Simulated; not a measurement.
# ZnCu2SiS4: unfolded bands

Wanted: the spectral function A(k,E) of ZnCu2SiS4 along the parent's path.

Program: an electronic-structure code. Level of theory: DFT, LDA, plane-wave PAW, default files, scalar-relativistic. Results are calculated unless marked as measured.

**1. The structure**

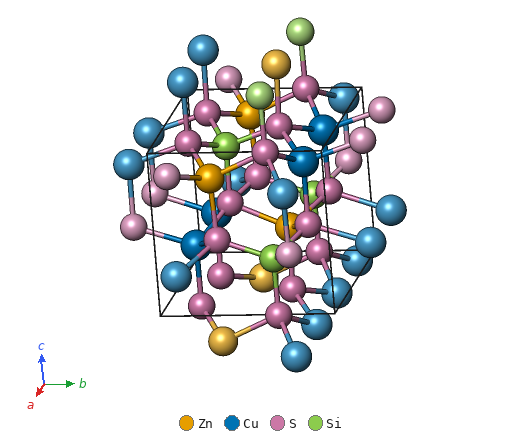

Start, viewed slightly off an axis; zinc orange, copper blue, sulfur pink, silicon green. Some periodic images of atoms are drawn too.

**2. Unfolding onto the small cell**

The supercell folds the bands of 4 small cells together. Projecting each state on the small cell's wave vectors undoes that and gives the initial-state part of what angle-resolved photoemission maps, without matrix elements.

Input file input.yaml:

```yaml
crystal:
  lattice:
    - [7.4374, 0.0, 0.0]
    - [0.0, 6.4001, 0.0]
    - [0.0, 0.0, 6.1394]
  atoms:
    - { symbol: Zn, position: [0.5, 0.65253, 0.34124] }
    - { symbol: Zn, position: [0.0, 0.34747, 0.84124] }
    - { symbol: Cu, position: [0.74741, 0.82574, 0.83723] }
    - { symbol: Cu, position: [0.75259, 0.17426, 0.33723] }
    - { symbol: Cu, position: [0.25259, 0.82574, 0.83723] }
    - { symbol: Cu, position: [0.24741, 0.17426, 0.33723] }
    - { symbol: S, position: [0.76269, 0.8276, 0.4589] }
    - { symbol: S, position: [0.73731, 0.1724, 0.9589] }
    - { symbol: S, position: [0.23731, 0.8276, 0.4589] }
    - { symbol: S, position: [0.26269, 0.1724, 0.9589] }
    - { symbol: S, position: [0.5, 0.3216, 0.4961] }
    - { symbol: S, position: [0.0, 0.6784, 0.9961] }
    - { symbol: S, position: [0.5, 0.6389, 0.9632] }
    - { symbol: S, position: [0.0, 0.3611, 0.4632] }
    - { symbol: Si, position: [0.5, 0.3257, 0.8451] }
    - { symbol: Si, position: [0.0, 0.6743, 0.3451] }
kpoints:
  mp_grid: { grid: [4, 4, 4] }
  band_path:
    path:
      - [0.0, 0.0, 0.0]
      - [0.5, 0.0, 0.0]
      - [0.5, 0.5, 0.0]
      - [0.0, 0.5, 0.0]
      - [0.0, 0.0, 0.0]
      - [0.0, 0.0, 0.5]
      - [0.5, 0.0, 0.5]
      - [0.5, 0.5, 0.5]
      - [0.0, 0.5, 0.5]
      - [0.0, 0.0, 0.5]
    npoints: 5
scf:
  occupations: { method: fermi_dirac, width: 0.02 }
  n_extra_bands: 16
hamiltonian:
  xc: lda
  pseudopotentials: { kind: paw }
output:
  forces: true
  stress: true
  dos:
    projected: true
    de: 0.05
    e_range: [-30, 12]
    nscf_kmesh: { grid: [6, 6, 6] }
  fatbands: true
  eigenstates:
    kpoints:
      - [0.0, 0.0, 0.0]
      - [0.083532, 0.041501, 0.0]
      - [0.167064, 0.083002, 0.0]
      - [0.250596, 0.124503, 0.0]
      - [0.334128, 0.166004, 0.0]
      - [0.41766, 0.207505, 0.0]
      # [... 48 more points ...]
      - [-0.276056, -0.08697967, 0.5]
      - [-0.331744, -0.003978, 0.5]
    e_range: [-9.0, 7.0]
    unfold: { supercell_matrix: [[2, 0, 0], [1, 2, 0], [0, 0, 1]] }
```

Run with:

```
> dft run input.yaml --threads 4 --pin off --max-ram 10240MiB --backend cpu --events-out ev --progress --plain --runs-dir out
```

Numbers of over 12 decimals in the logs are rounded to 6 here.

What it wrote:

```text
scf.n_extra_bands = 16 over 78 filled bands (N_el = 156.0): the run solves 94 bands
Engine: dft, x86_64-unknown-linux-gnu
Pseudopotentials: kind: paw
Pseudopotential: Zn, paw, valence charge 12, recommended cutoff 420 eV (normal), Zn.paw
Pseudopotential: Cu, paw, valence charge 19, recommended cutoff 420 eV (normal), Cu.paw
Pseudopotential: S, paw, valence charge 6, recommended cutoff 420 eV (normal), S.paw
Pseudopotential: Si, paw, valence charge 4, recommended cutoff 420 eV (normal), Si.paw
Functional definition: SPW92
  exchange = slater_x
  correlation = pw_c
Crystal: 16 atoms, lattice volume = 292.236 Å³
Basis set: ecut = 420 eV, 5697 PW (Γ)
Bands: 94, of which v1, the nominal top of the filled ones, is band 78 counted from 1 (77 counted from 0)
Symmetry: 4 space group operations
Space group: Pmn21 (ITA 31), of the structure as read, at distance tolerance 6.6e-5 Å
k-points: 27 of 64 (time reversal used)
Non-local potential: Zn, projectors of the file, l = 0: 2, l = 1: 2, l = 2: 3, l = 3: 1
Non-local potential: Cu, projectors of the file, l = 0: 3, l = 1: 2, l = 2: 3, l = 3: 1
Non-local potential: S, projectors of the file, l = 0: 2, l = 1: 2, l = 2: 2
Non-local potential: Si, projectors of the file, l = 0: 2, l = 1: 2, l = 2: 2
PAW form: soft (Blöchl's): semilocal exchange-correlation on the pseudo side does not see the compensation charge
PAW frozen core: Zn, regenerated for the run's functional, and the local potential with it (the file was generated under x = pbe(κ = 0.804, μ = 0.219515), c = pbe(β = 0.066725))
PAW frozen core: Cu, regenerated for the run's functional, and the local potential with it (the file was generated under x = pbe(κ = 0.804, μ = 0.219515), c = pbe(β = 0.066725))
PAW frozen core: S, regenerated for the run's functional, and the local potential with it (the file was generated under x = pbe(κ = 0.804, μ = 0.219515), c = pbe(β = 0.066725))
PAW frozen core: Si, regenerated for the run's functional, and the local potential with it (the file was generated under x = pbe(κ = 0.804, μ = 0.219515), c = pbe(β = 0.066725))
PAW one-centre angular grid: Zn, 590 points (default); XC on 64 Gauss nodes
PAW one-centre angular grid: Cu, 590 points (default); XC on 64 Gauss nodes
PAW one-centre angular grid: S, 110 points (default); XC on 64 Gauss nodes
PAW one-centre angular grid: Si, 110 points (default); XC on 64 Gauss nodes
Initial density: superposition of atomic densities (neutral atoms: chi_scale 0, normalization atom), corrected by the library's trained network
Initial wavefunctions: pseudopotential atomic-orbital guess
Functional: x = slater, c = lda
SCF iter   1: F=—  HF=-40898.042512 eV  |F-HF|=—  |Δ(HF+E_count)|=         —  Δρ=1.09e-2  dr2=1.92e-1  ethr=1.77e-3  ⟨swp⟩=6.7  Hψ=10707  notcnv=0  defer=27
preconditioner: auto → Resta (q_TF=auto, 2.457 Å⁻¹)  ε∞=8.3  [insulator: Δε(μ)=1.070 eV  Ē_g=8.980 eV  σ=0.020 eV  W_gap=1.00  n_scr=80 (ndim 8)  ℏωp=24.2 eV  f_vac=0.028  D(μ)=0.00/eV (n_scr^D=0)  ε∞_Penn≈8.3]
SCF iter   2: F=—  HF=-40898.030953 eV  |F-HF|=—  |Δ(HF+E_count)|=   1.16e-2  Δρ=7.88e-3  dr2=1.45e-1  ethr=1.23e-4  ⟨swp⟩=2.0  Hψ=5227  notcnv=0  defer=254
SCF iter   3: F=—  HF=-40897.998201 eV  |F-HF|=—  |Δ(HF+E_count)|=   3.28e-2  Δρ=3.51e-3  dr2=2.38e-2  ethr=9.27e-5  ⟨swp⟩=2.0  Hψ=3302  notcnv=0  defer=254
SCF iter   4: F=—  HF=-40897.991665 eV  |F-HF|=—  |Δ(HF+E_count)|=   6.54e-3  Δρ=8.12e-4  dr2=1.42e-3  ethr=1.52e-5  ⟨swp⟩=2.4  Hψ=4126  notcnv=0  defer=254
SCF iter   5: F=—  HF=-40897.991257 eV  |F-HF|=—  |Δ(HF+E_count)|=   4.08e-4  Δρ=2.60e-4  dr2=2.18e-4  ethr=9.10e-7  ⟨swp⟩=2.0  Hψ=3302  notcnv=0  defer=254
SCF iter   6: F=—  HF=-40897.991243 eV  |F-HF|=—  |Δ(HF+E_count)|=   1.46e-5  Δρ=1.15e-4  dr2=3.68e-5  ethr=1.39e-7  ⟨swp⟩=2.0  Hψ=3275  notcnv=0  defer=254
SCF iter   7: F=—  HF=-40897.991028 eV  |F-HF|=—  |Δ(HF+E_count)|=   2.14e-4  Δρ=4.24e-5  dr2=5.30e-6  ethr=2.36e-8  ⟨swp⟩=2.0  Hψ=2554  notcnv=0  defer=254
SCF iter   8: F=—  HF=-40897.991029 eV  |F-HF|=—  |Δ(HF+E_count)|=   1.25e-6  Δρ=1.53e-5  dr2=6.19e-7  ethr=3.40e-9  ⟨swp⟩=2.9  Hψ=4047  notcnv=0  defer=254
SCF iter   9: F=-40897.991029 eV  HF=-40897.991029 eV  |F-HF|=5.98e-8  |Δ(HF+E_count)|=   3.22e-8  Δρ=3.66e-6  dr2=4.22e-8  ethr=6.41e-11  ⟨swp⟩=9.6  Hψ=11722  notcnv=0
SCF 1 converged in 9 iterations: F = -40897.991029 eV  dr2 = 4.22e-8
  greatest PAW one-centre occupation: 1.000 electrons in one spin orbital (limit 2), on the Cu atom at site 4 (counted from 0), in its partial waves of l = 0
NSCF: frozen V_eff on 46 k-points
NSCF: frozen V_eff on 64 k-points
[...]
SCF converged after 9 iterations
Free energy (F): -40897.991029 eV
Harris-Foulkes:  -40897.991029 eV  (|F-HF|=5.98e-8)
Internal energy: -40897.991029 eV  (E = F + TS)
E sigma→0 (E₀):  -40897.991029 eV
Fermi energy:    8.138425 eV
--- Per-component energies (eV) ---
  E_band       = -1993.204131
  E_kinetic    = 2413.188916
  E_local      = -28586.266562  (includes V_loc(G=0)·N_el)
  E_nonlocal   = 3130.584112
  E_hartree    = 12560.358603
  E_xc         = -1504.688331
  E_vxc        = -1362.607576  (∫ρ·V_xc dr)
  E_paw        = -15438.140772  (= ΣΔE_a)
  E_vpaw       = -2708.851778  (= ΣTr[D̂ρ^β])
  E_aug_tail   = 0.000119  (compensation charges beyond the density's cutoff)
  E_ewald      = -13479.334278
  E_core_change = 6.307165  (= ΣΔE_core)
  E_smearing   = -0.000000  (= −TS)
  E_closure    = -0.000000  (closes the sum)
  Σ components = -40897.991029   (vs F -40897.991029, Δ=0.00e0)
--- Forces (eV/Å), atoms counted from 1 ---
  atom   1  Zn     0.00000000    -0.15811493     0.03626141
  atom   2  Zn     0.00000000     0.15811493     0.03626141
  atom   3  Cu     0.01360005    -0.00491794    -0.01245867
  atom   4  Cu    -0.01360005     0.00491794    -0.01245867
  atom   5  Cu    -0.01360005    -0.00491794    -0.01245867
  atom   6  Cu     0.01360005     0.00491794    -0.01245867
  atom   7  S     -0.24275076     0.64245358     0.43105516
  atom   8  S      0.24275076    -0.64245358     0.43105516
  atom   9  S      0.24275076     0.64245358     0.43105516
  atom  10  S     -0.24275076    -0.64245358     0.43105516
  atom  11  S      0.00000000    -0.26795896    -0.53306265
  atom  12  S      0.00000000     0.26795896    -0.53306265
  atom  13  S     -0.00000000     0.74558804    -0.20153089
  atom  14  S      0.00000000    -0.74558804    -0.20153089
  atom  15  Si     0.00000000     0.25085197    -0.13886591
  atom  16  Si    -0.00000000    -0.25085197    -0.13886591
  max |Σ_I F_I| component: 1.01e-5 eV/Å
--- Stress (GPa, compression-positive) ---
       -5.752821       0.000000       0.000000
        0.000000      -4.348993       0.000000
        0.000000       0.000000      -5.292465
  P = ⅓ Tr σ = -5.1314 GPa (-51.314 kbar)
--- Band table (eV; the first three rows and the last of 27) ---
  k-point 0: bands = [... 74 lower, 7.2974, 7.2978, 7.4367, 7.5590, 8.7171, 9.2850, 9.9328, 10.5099, ... 12 higher]
  k-point 1: bands = [... 74 lower, 6.9150, 7.1505, 7.3584, 7.4407, 9.1284, 9.1863, 10.0487, 10.4351, ... 12 higher]
  k-point 2: bands = [... 74 lower, 7.0880, 7.0880, 7.2672, 7.2672, 9.1269, 9.1269, 10.2237, 10.2237, ... 12 higher]
  k-point 26: bands = [... 74 lower, 6.6374, 6.6374, 6.8051, 6.8051, 10.2830, 10.2830, 10.4320, 10.4320, ... 12 higher]
```

Elapsed: 92 s, on 4 threads of Intel Xeon Platinum 8375C at 2.90GHz (Ice Lake), shared host; peak memory 1.8 GiB.

This step gave:

| Item | Value |
| --- | --- |
| free energy | -40897.9910 eV |
| Fermi energy | 8.138 eV |
| symmetry operations | 4 |
| pressure | -5.131 GPa |
| gap on the k-mesh | 1.158 eV |
| zero of energy | valence-band maximum |
| share of occupied states in no projected shell | 0.0126 of the occupied states in the window |
| gap on the path | 1.158 eV |
| least direct gap on the path | 1.158 eV |
| valence top on path | 0 eV |

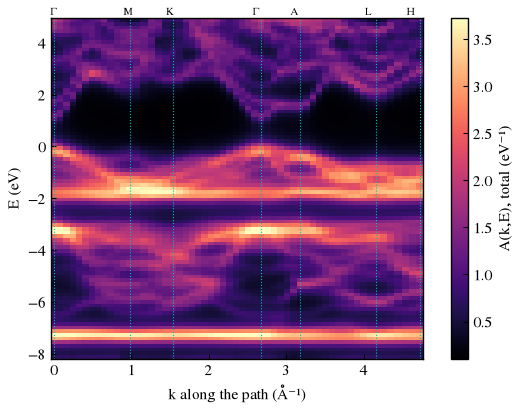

A(k,E), total over k along the path and E. Zero: valence-band maximum.

The electronic bands at the labelled points (eV, zero at the valence-band maximum; v1 is the highest filled band, c1 the lowest empty one):

```
point     v4     v3     v2     v1    c1    c2    c3    c4
    Γ  -0.26  -0.26  -0.12   0.00  1.16  1.73  2.37  2.95
    X  -0.55  -0.55  -0.52  -0.52  2.78  2.78  2.84  2.84
    S  -0.77  -0.77  -0.58  -0.58  2.94  2.94  3.01  3.01
    Y  -0.52  -0.41  -0.40  -0.13  1.91  1.99  2.31  2.71
    Γ  -0.26  -0.26  -0.12   0.00  1.16  1.73  2.37  2.95
    Z  -0.47  -0.47  -0.29  -0.29  1.57  1.57  2.67  2.67
    U  -0.71  -0.71  -0.69  -0.69  2.71  2.71  3.05  3.05
    R  -0.92  -0.92  -0.75  -0.75  2.72  2.72  2.87  2.87
    T  -0.74  -0.74  -0.50  -0.50  1.84  1.84  2.15  2.15
    Z  -0.47  -0.47  -0.29  -0.29  1.57  1.57  2.67  2.67
```

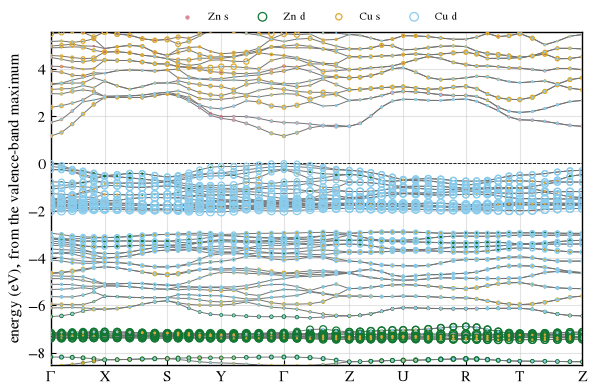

Electronic bands along the path; dots are coloured as in the legend, and their area grows with the weight.

Peaks of A(k,E) at the labelled points: for each region the eleven nearest the zero at most, each over 6 % of that point's highest, and the highest may be left out; weight and spread sum the levels within three half widths or 0.3 eV, so near peaks share levels. Peaks of the spectral function, the first 40 of 63 rows:

```
point  weight on  E (eV)  A (1/eV)  weight near the peak  rms spread of levels (eV)
    Γ      total    -4.7     0.613                 0.328                      0.168
    Γ      total   -3.22     4.058                 3.577                      0.231
    Γ      total    -1.8     2.724                 2.531                      0.233
    Γ      total   -0.78     1.583                 2.179                      0.398
    Γ      total   -0.22     2.998                 2.697                      0.266
    Γ      total    1.16     1.357                 1.294                      0.284
    Γ      total    1.72     1.244                 1.294                      0.284
    Γ      total    2.36     0.749                 0.446                      0.265
    Γ      total    3.34     1.095                 0.863                      0.246
    Γ      total    4.58     1.706                 2.028                      0.252
    Γ      total     4.9     1.998                 1.947                      0.223
    M      total   -5.32      1.57                 1.397                      0.263
    M      total   -4.52     1.769                 1.067                      0.127
    M      total   -3.64     2.064                 2.413                      0.304
    M      total   -1.64      3.76                 4.437                      0.292
    M      total   -0.42     1.147                 0.661                       0.18
    M      total    2.34     0.971                 1.339                      0.295
    M      total     2.8     1.439                 1.332                      0.279
    M      total    3.56     1.625                 1.504                       0.28
    M      total     4.1     1.368                 2.179                      0.404
    M      total     4.4     1.382                 1.378                      0.234
    K      total   -5.22     1.711                  1.52                      0.244
    K      total    -4.9     1.618                 1.817                      0.316
    K      total   -4.18     2.445                 2.388                      0.263
    K      total   -1.74     3.707                 3.802                      0.267
    K      total    -1.2     2.485                 3.521                      0.349
    K      total   -0.82     1.759                 1.933                       0.26
    K      total    2.64     1.262                 1.049                      0.255
    K      total     3.1     0.737                  1.34                      0.407
    K      total    3.62     0.875                 0.877                      0.306
    K      total     4.4     0.661                 0.752                      0.381
    A      total    -5.3     1.992                 1.193                      0.081
    A      total   -4.62     0.955                 0.867                      0.242
    A      total   -4.12     1.383                 1.205                      0.328
    A      total   -3.26     3.307                 3.109                      0.233
    A      total   -1.72     3.167                 2.896                      0.261
    A      total   -1.22     2.034                  2.56                      0.261
    A      total   -0.38     3.056                 2.181                      0.105
    A      total    1.56     1.398                 0.801                          0
    A      total    3.12     1.605                 1.295                      0.272
```

Edge weights, by row:

```
state (among the solved points)  E (eV)   k1    k2  k3  weight
                    valence top       0    0     0   0   0.564
                    valence top       0    0   0.5   0   0.322
                    valence top       0  0.5  0.75   0   0.057
                    valence top       0  0.5  0.25   0   0.057
              conduction bottom   1.158    0     0   0   0.684
              conduction bottom   1.158    0   0.5   0   0.246
              conduction bottom   1.158  0.5  0.25   0   0.035
              conduction bottom   1.158  0.5  0.75   0   0.035
```

The DOS has structure finer than the step of the table below, so its rows give means over 2 eV, whole bins alone (the curve runs from -16.5 to 4.66 eV). Peaks (eV: height): total -13.2: 33.3, -7.2: 68.2, -3.3: 27.2, -1.7: 47.8; Cu 3d -3.3: 8.96, -1.7: 44.6; S 3p -4.5: 12.4, -3.7: 16.2, -3.5: 14.8, -3.3: 16.5; Zn 3d -7.2: 63.9; Si 3p -13.2: 4.00, -5.6: 2.01, 3.2: 2.80, 3.6: 2.83.

* holds the states left over by the projection beside any projected weight of its own, shared among the starred shells. Table of DOS by E, zero at the valence-band maximum; means over each step; 7 of 11 lines; values in states/eV/cell:

```
E (eV)  total   Cu 3d   S 3p    Zn 3d   Si 3p    S 3s   Cu 4s
   -14   7.94  0.0943  0.114   0.0679   0.735    5.93   0.328
   -12      0       0      0        0       0       0       0
   -10      0       0      0        0       0       0       0
    -8   11.7  0.0559   1.56     8.96   0.105   0.327  0.0968
    -6   6.56   0.293   3.97    0.494   0.785   0.172   0.395
    -4   14.7    3.41   9.64    0.356   0.394   0.186   0.338
    -2   15.1    12.3   1.94   0.0685   0.143   0.165  0.0505
     0   5.95    3.47   2.09   0.0206  0.0718  0.0807  0.0172
     2   4.05  0.0958  0.866  0.00572   0.683   0.382   0.208
```

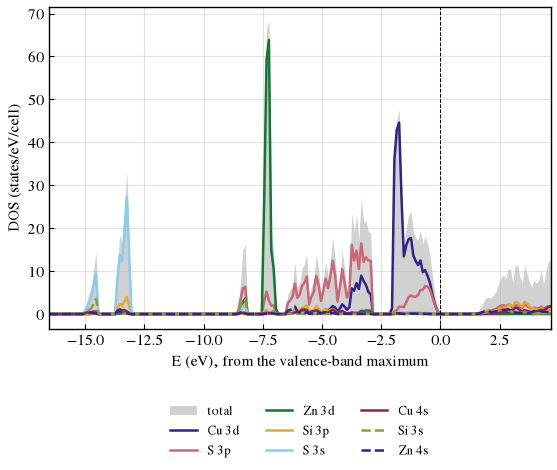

DOS, plotted against E.

Simulated valence spectra by photon energy, shown to 13 eV, since a deeper line would dwarf them at some energies; the 100 % can be that line's tail at the edge; this run's widths, added to any smearing of the DOS itself: Gaussian 0.35 eV, Lorentzian 0.1 eV. Table of intensity by binding energy, zero at the valence-band maximum; values in % of the maximum within 13 eV:

```
binding energy (eV)  21.2 eV  150 eV  1486.7 eV  5414.7 eV  9251.7 eV
                  0     7.22    3.52       3.09       3.08       1.69
                  2     32.9    51.0       41.1       33.7       16.5
                  4     57.5    11.9       12.6       20.3       15.1
                  6     38.3    6.67       9.43       28.0       27.5
                  8     8.27    4.78       6.69       16.6       14.5
                 10    0.279   0.204      0.283      0.740      0.663
                 12        -   0.149      0.490       2.48       2.46
```

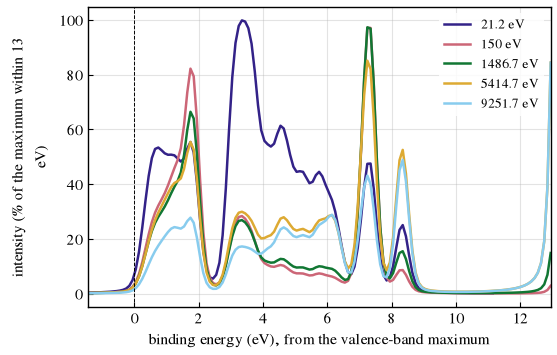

Intensity against binding energy.

(Continued in part 2 of 2.)

[Logs are printed without paths, hosts, clocks, repeated set-up lines and the standing remarks that a program may print on its own settings, such as how far it seeks lower states.]

[Hosts, paths, dates, database ids (printed as entryN), source tags and the programs' standing remarks are cut or masked in the printed files.]

[Maps of the electrostatic potential energy from the program leave out the sawtooth potential of an applied field or a dipole correction, so their vacuum need not be flat; work functions include it.]
